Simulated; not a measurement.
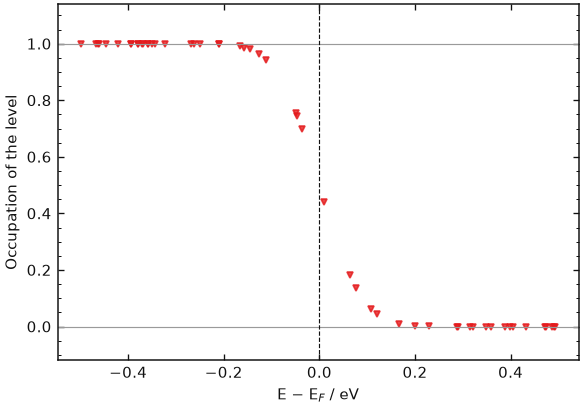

Occupations of the one-electron levels of the k mesh against their energy, from a run on HfZn, space group Pm-3m (No. 221), 2 atoms in the cell, with the program.

### Name the smearing function and its width.

Gaussian smearing with a width of 0.1 eV. The occupations stay between 0 and 1 and die off fast, as an error function; the slope at the Fermi level is 1/(√π × width).

Run time: the run behind this (2 atoms in its input) took 12 s (wall time) on one thread of Arm Neoverse V2. The host was shared, so the time is rough. The program was a development build.
